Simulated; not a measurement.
# Ti₃In: magnetic order against temperature

Ti₃In, cubic, space group Fm3̄m (No. 225), a = 6.642 Å. Classical Heisenberg spins (512 of them), simulated by Monte Carlo with exchange couplings computed with LDA.

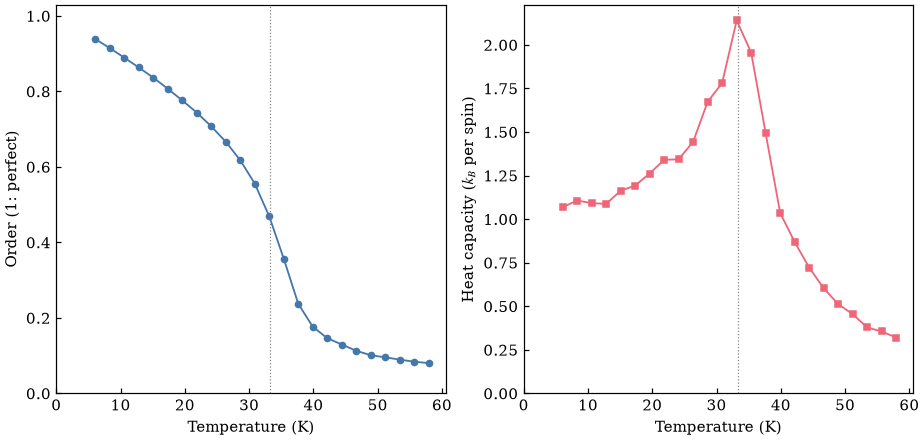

The heat capacity peaks near 33 K, where the ferromagnetic order breaks down; the grid of temperatures makes this uncertain by some 2 K. Mean-field theory with the same couplings puts the transition at 51 K, about 50 % higher, because it leaves out the fluctuations of neighbouring spins. Couplings and temperature belong to the order that was computed; the real material may order differently. Above the peak a little order remains because the simulated piece of crystal is finite, and the scatter of the points is statistical. Towards low temperature the heat capacity tends to one k_B per spin, not to zero: the spins are classical vectors.

Whether Ti₃In takes this structure at room conditions isn't tested here.

The run (SCF, exchange couplings and bands, from a saved state, LDA, spin-polarised, Ti3In, 4 atoms, k-mesh 10×10×10, cutoff 420 eV) took 9.8 min on 2 threads of Arm Neoverse V2, shared host. The earlier runs whose files it reads are not counted.
